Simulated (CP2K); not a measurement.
# HBS (SMILES B=S) at PBE/DZVP-MOLOPT-SR-GTH (core potential)

Aim: the energy change on altering one bond length of HBS at PBE/DZVP-MOLOPT-SR-GTH (core potential), from 2 runs. 

Program for the calculation: CP2K 2026.2.

3 further runs of the same task are left out: 1 that didn't finish, 2 set aside as unsound or not needed.

**What was measured.**

NIST CCCBDB quotes, for the gas: dipole moment 1.3 D.

The runs below are set against these values where they give the same quantity.

### 1 The molecule

HBS: 3 atoms, total charge 0, spin state singlet. SMILES: `B=S`. Geometry: relaxed at PBE0-D4/def2-TZVP.

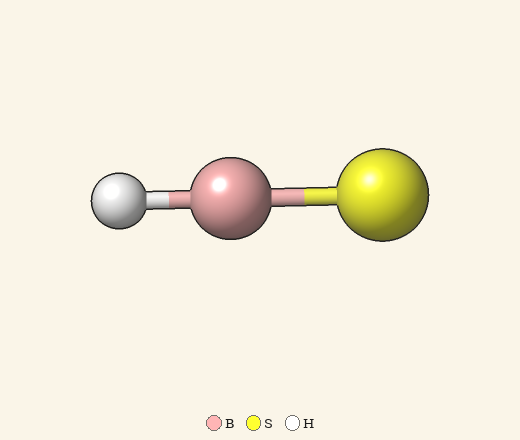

The structure, seen from a chosen angle (boron pink, sulfur yellow, hydrogen white).

### 2 The energy at PBE/DZVP-MOLOPT-SR-GTH (core potential)

gas.inp reads:

```
&GLOBAL
   PROJECT gas
   RUN_TYPE ENERGY
   PRINT_LEVEL MEDIUM
&END

&FORCE_EVAL
   METHOD Quickstep
   &DFT
      BASIS_SET_FILE_NAME BASIS_MOLOPT
      POTENTIAL_FILE_NAME GTH_POTENTIALS
      CHARGE 0
      MULTIPLICITY 1
      &QS
         METHOD GPW
         EPS_DEFAULT 1.0E-10
      &END
      # plane-wave cutoff in Ry
      &MGRID
         CUTOFF 400
         REL_CUTOFF 50
         NGRIDS 4
      &END
      # cluster boundary conditions
      &POISSON
         PERIODIC NONE
         POISSON_SOLVER MULTIPOLE
      &END
      # self-consistent field
      &SCF
         SCF_GUESS ATOMIC
         EPS_SCF 1.0E-06
         MAX_SCF 150
         ADDED_MOS 3
         &DIAGONALIZATION
            ALGORITHM STANDARD
         &END
         &MIXING
            METHOD PULAY_MIXING
            ALPHA 0.4
            NBUFFER 8
         &END
      &END
      &XC
         &XC_FUNCTIONAL PBE
         &END
      &END
      # extra output
      &PRINT
         &MOMENTS
            PERIODIC F
            REFERENCE COM
            MAX_MOMENT 1
         &END
         &MO ON
            ENERGIES T
            OCCUPATION_NUMBERS T
            NDIGITS 6
            &EACH
               QS_SCF 0
            &END
            ADD_LAST NUMERIC
         &END
         &HIRSHFELD OFF
         &END
      &END
   &END
   &SUBSYS
      # box in angstrom
      &CELL
         ABC [angstrom] 7.8 7.3 9.7
         PERIODIC NONE
      &END
      &COORD
         B     -0.038660    -0.014560     0.134750
         S      0.399170     0.147640    -1.393290
         H     -0.360510    -0.133080     1.258530
      &END
      &TOPOLOGY
         &CENTER_COORDINATES
         &END
      &END
      &KIND B
         BASIS_SET DZVP-MOLOPT-SR-GTH-q3
         POTENTIAL GTH-PBE-q3
      &END
      &KIND S
         BASIS_SET DZVP-MOLOPT-SR-GTH-q6
         POTENTIAL GTH-PBE-q6
      &END
      &KIND H
         BASIS_SET DZVP-MOLOPT-SR-GTH-q1
         POTENTIAL GTH-PBE-q1
      &END
   &END
&END
```

Run with:

```sh
$ OMP_NUM_THREADS=1 cp2k.psmp -i gas.inp > gas.out 2>&1
```

The program printed:

```text
CP2K| version string:                                       CP2K version 2026.2
[...]
 GLOBAL| Method name                                                        CP2K
[...]
 GLOBAL| Run type                                                         ENERGY
[...]
 DFT| Spin restricted Kohn-Sham (RKS) calculation                            RKS
 DFT| Multiplicity                                                             1
[...]
 DFT| Charge                                                                   0
[...]
 FUNCTIONAL| PBE:
 QS| Method:                                                                 GPW
[...]
 QS| Density cutoff [a.u.]:                                                200.0
[...]
 QS| Relative density cutoff [a.u.]:                                        25.0
[...]
                             - Atoms:                                          3
[...]
                             - Spherical basis functions:                     31
[...]
 Number of electrons:                                                         10
[...]
     1 NoMix/Diag. 0.40E+00    0.6     1.10051600       -13.3308832486 -1.33E+01
[...]
    14 Pulay/Diag. 0.40E+00    0.7     0.00000057       -13.6040902914 -1.95E-07
  *** SCF run converged in    14 steps ***
[...]
  Overlap energy of the core charge distribution:               0.00000448132611
  Self energy of the core charge distribution:                -31.64946652318255
  Core Hamiltonian energy:                                      7.81520819723969
  Hartree energy:                                              13.81420119852915
  Exchange-correlation energy:                                 -3.58403764532849
  Total energy:                                               -13.60409029141609
[...]
                     Mulliken Population Analysis
 #  Atom  Element  Kind  Atomic population                           Net charge
       1     B        1          3.178392                             -0.178392
       2     S        2          5.895773                              0.104227
       3     H        3          0.925836                              0.074164
 # Total charge                             10.000000                  0.000000
[...]
  Dipole moment [Debye]
    X= -0.2856339E+00 Y= -0.1063689E+00 Z=  0.9839720E+00  Total=      1.0300981
 ENERGY| Total FORCE_EVAL ( QS ) energy [hartree]            -13.604090291416094
[...]
```

It took 11 s on 1 thread of Arm Neoverse V1, shared host; peak memory 0.78 GiB.

### 3 The distorted shape

gas.inp reads:

```
&FORCE_EVAL
  METHOD Quickstep
  &DFT
    BASIS_SET_FILE_NAME BASIS_MOLOPT
    POTENTIAL_FILE_NAME GTH_POTENTIALS
    &QS
      METHOD GPW
      EPS_DEFAULT 1.0E-10
    &END QS
    &MGRID
      CUTOFF 400
      REL_CUTOFF 50
      NGRIDS 4
    &END MGRID
    &POISSON
      PERIODIC NONE
      POISSON_SOLVER MULTIPOLE
    &END POISSON
    &SCF
      SCF_GUESS ATOMIC
      EPS_SCF 1.0E-06
      MAX_SCF 30
      &OT
        MINIMIZER DIIS
        PRECONDITIONER FULL_ALL
      &END OT
      &OUTER_SCF
        EPS_SCF 1.0E-06
        MAX_SCF 5
      &END OUTER_SCF
    &END SCF
    &XC
      &XC_FUNCTIONAL PBE
      &END XC_FUNCTIONAL
    &END XC
    &PRINT
      &MOMENTS
        PERIODIC F
        REFERENCE COM
        MAX_MOMENT 1
      &END MOMENTS
      &MO_CUBES
        NLUMO 1
        NHOMO -1
        WRITE_CUBE F
      &END MO_CUBES
      &HIRSHFELD OFF
      &END HIRSHFELD
    &END PRINT
  &END DFT
  &SUBSYS
    &CELL
      ABC 7.8 7.3 9.8
      PERIODIC NONE
    &END CELL
    &COORD
      B      3.866149     3.637049     5.017845
      S      4.303979     3.799249     3.489805
      H      3.496021     3.500751     6.310195
    &END COORD
    &KIND B
      BASIS_SET DZVP-MOLOPT-SR-GTH-q3
      POTENTIAL GTH-PBE-q3
    &END KIND
    &KIND S
      BASIS_SET DZVP-MOLOPT-SR-GTH-q6
      POTENTIAL GTH-PBE-q6
    &END KIND
    &KIND H
      BASIS_SET DZVP-MOLOPT-SR-GTH-q1
      POTENTIAL GTH-PBE-q1
    &END KIND
  &END SUBSYS
&END FORCE_EVAL

&GLOBAL
  PROJECT gas
  RUN_TYPE ENERGY
  PRINT_LEVEL MEDIUM
&END GLOBAL
```

Run with:

```sh
$ OMP_NUM_THREADS=1 cp2k.psmp -i gas.inp > gas.out 2>&1
```

The program printed:

```text
CP2K| version string:                                       CP2K version 2026.2
[...]
 GLOBAL| Method name                                                        CP2K
[...]
 GLOBAL| Run type                                                         ENERGY
[...]
 DFT| Spin restricted Kohn-Sham (RKS) calculation                            RKS
 DFT| Multiplicity                                                             1
[...]
 DFT| Charge                                                                   0
[...]
 FUNCTIONAL| PBE:
 QS| Method:                                                                 GPW
[...]
 QS| Density cutoff [a.u.]:                                                200.0
[...]
 QS| Relative density cutoff [a.u.]:                                        25.0
[...]
                             - Atoms:                                          3
[...]
                             - Spherical basis functions:                     31
[...]
 Number of electrons:                                                         10
[...]
     1 OT DIIS     0.15E+00    0.6     0.31750437       -12.8958903125 -1.29E+01
[...]
    20 OT DIIS     0.15E+00    0.7     0.00000084       -13.5927173642 -4.40E-11
  *** SCF run converged in    20 steps ***
[...]
  Overlap energy of the core charge distribution:               0.00000218510213
  Self energy of the core charge distribution:                -31.64946652318255
  Core Hamiltonian energy:                                      7.70514437030622
  Hartree energy:                                              13.89362586315028
  Exchange-correlation energy:                                 -3.54202325959568
  Total energy:                                               -13.59271736421959
[...]
                     Mulliken Population Analysis
 #  Atom  Element  Kind  Atomic population                           Net charge
       1     B        1          3.235936                             -0.235936
       2     S        2          5.893147                              0.106853
       3     H        3          0.870917                              0.129083
 # Total charge                             10.000000                  0.000000
[...]
  Dipole moment [Debye]
    X= -0.2761806E+00 Y= -0.1027654E+00 Z=  0.9519557E+00  Total=      0.9965220
[...]
 HOMO - LUMO gap [eV] :    5.309504
 ENERGY| Total FORCE_EVAL ( QS ) energy [hartree]            -13.592717364219594
[...]
```

It took 15 s on 1 thread of Arm Neoverse V1, shared host; peak memory 0.5 GiB.

### 4 Results

At PBE/DZVP-MOLOPT-SR-GTH (core potential):

| quantity | value |
| --- | --- |
| first shape: total energy | -13.60409 Eh |
| first shape: dipole moment | 1.03 D |
| first shape: HOMO energy | -7.13 eV |
| first shape: LUMO energy | -1.84 eV |
| first shape: HOMO–LUMO gap | 5.28 eV |
| distorted shape: total energy | -13.59272 Eh |
| distorted shape: dipole moment | 1.00 D |
| distorted shape: HOMO energy | -7.16 eV |
| distorted shape: LUMO energy | -1.85 eV |
| distorted shape: HOMO–LUMO gap | 5.31 eV |
| energy change with the B1–H3 bond stretched from 1.175 to 1.351 Å | 0.309 eV |

What this shows: With the B1–H3 bond stretched from 1.175 to 1.351 Å the energy rises by 0.31 eV (29.9 kJ/mol). The first shape isn't relaxed at this level, so the change isn't measured from a minimum. Experiment gives 1.30 D for the dipole moment (NIST CCCBDB), so the computed value is 0.27 D (21 %) too low.
